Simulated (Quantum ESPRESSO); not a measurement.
## Collinear magnetic orders of MnAu4 with Quantum ESPRESSO: run 2 (antiferro q=(0,0,1/2) +−)

Quantum ESPRESSO 7.5; PBE; plane waves with GBRV 1.5 PBE potentials, no spin-orbit coupling.

The cell is doubled to 10 atoms to hold this order. The wavevector q is in fractions of the reciprocal vectors of the crystal's primitive cell, as the cells of these inputs are built from it; moments change sign between cells as cos(2π q·R).

pw.in reads:

```
&CONTROL
  calculation = 'scf'
  prefix = 'pwscf'
  outdir = './tmp'
  pseudo_dir = './pseudo'
  disk_io = 'nowf'
/
&SYSTEM
  ibrav = 0
  celldm(1) = 8
  nat = 10
  ntyp = 3
  ecutwfc = 40
  ecutrho = 280
  nbnd = 74
  occupations = 'smearing'
  smearing = 'fd'
  degauss = 0.00367493
  nspin = 2
  starting_magnetization(1) = 0.2333
  starting_magnetization(2) = -0.2333
  starting_magnetization(3) = 0
/
&ELECTRONS
  conv_thr = 2d-08
  electron_maxstep = 150
  mixing_beta = 0.3
/
ATOMIC_SPECIES
Mn1    54.9380 mn_pbe_v1.5.uspp.F.UPF
Mn2    54.9380 mn_pbe_v1.5.uspp.F.UPF
Au    196.9666 au_pbe_v1.uspp.F.UPF
CELL_PARAMETERS alat
  -0.7713098232084    0.7713098232084    0.4726816080395
   0.7713098232084   -0.7713098232084    0.4726816080395
   1.5426196464168    1.5426196464168   -0.9453632160790
ATOMIC_POSITIONS crystal
Mn1     0.0000000000    0.0000000000    0.0000000000
Mn2     0.0000000000    0.0000000000    0.5000000000
Au      0.6015449600    0.7953882600    0.1984666150
Au      0.6015449600    0.7953882600    0.6984666150
Au      0.7953882600    0.3984550400    0.0969216500
Au      0.7953882600    0.3984550400    0.5969216500
Au      0.2046117400    0.6015449600    0.4030783500
Au      0.2046117400    0.6015449600    0.9030783500
Au      0.3984550400    0.2046117400    0.3015333850
Au      0.3984550400    0.2046117400    0.8015333850
K_POINTS automatic
10 10 5 0 0 0
```

On the command line:

```console
$ OMP_NUM_THREADS=1 mpirun -n 4 pw.x -nk 4 -in pw.in > pw.out
```

Before running it: what should come out for the spin moment in the atom's sphere?

Opposed moments of equal size cancel, so the cell has no net moment. Symmetry leaves 3 kinds of site among the 10 atoms, and equivalent atoms carry values of equal size.

Spin moment in the atom's sphere by atom:

```csv
atom,spin moment in the atom's sphere (μB)
Mn1,4.07
Mn2,-4.07
Au3,0.02
Au4,-0.02
Au5,0.04
Au6,-0.04
Au7,-0.04
Au8,0.04
Au9,-0.02
Au10,0.02
```

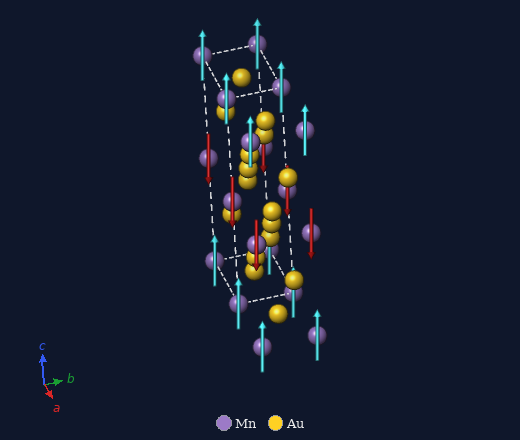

Spin moment in the atom's sphere as arrows, the longest 4.07 μB. Up and down stand for the sign. Arrows give size and sign along the axis of quantisation, drawn up and down the page. The two directions have two colours. 2×1×1 cells are drawn. Some periodic images of atoms are drawn too.

This step gave:

* magnetization: 0 μB
* absolute magnetization: 9.046 μB
* final state: antiferromagnetic

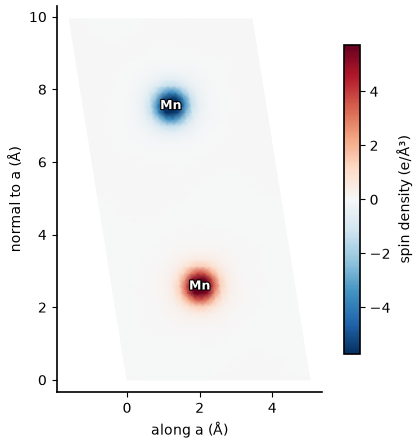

Spin density in the ac plane at fractional y = 0.000, with atoms of Mn within 0.2 Å of it. The map starts off the cell's origin, so that atoms lie inside it.

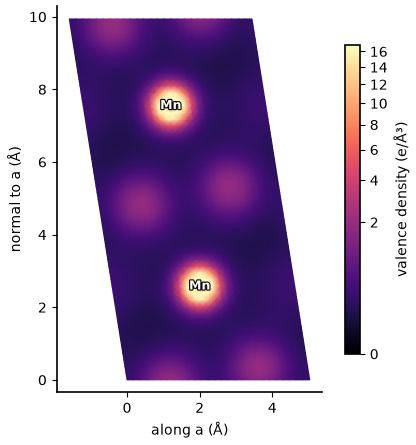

Valence density in the ac plane at fractional y = 0.000, with atoms of Mn within 0.2 Å of it. It is the smooth field of the valence electrons, not physical close to the nuclei. The colour scale is stretched toward low values.

Measured cost of this study's runs, whether or not they are used above (Quantum ESPRESSO's pw.x, SCF, MnAu4, cutoff 544.2 eV), all on 4 MPI ranks of Arm Neoverse V1, shared host:

| level | atoms | k-mesh | wall time |
| --- | --- | --- | --- |
| PBE, spin-polarised | 5 | 10×10×10 | 4 min |
| PBE, spin-polarised | 10 | 10×10×5 | 18 min |
| PBE, spin-polarised | 10 | 5×10×10 | 11 min |
| PBE, spin-polarised | 10 | 10×5×10 | 32 min |
| PBE | 5 | 10×10×10 | 1.9 min |

[Logs and program files are shortened in this print: banners, set-up blocks, solver, clock and traceback lines can be left out without a mark of their own.]

[Logs are printed without paths, hosts, clocks, repeated set-up lines and the standing remarks that a program may print on its own settings, such as how far it seeks lower states.]

[Hosts, paths, dates, database ids (printed as entryN), source tags and the programs' standing remarks are cut or masked in the printed files.]

[Where a cell is said to come from a database of computed structures, the database is the Materials Project.]
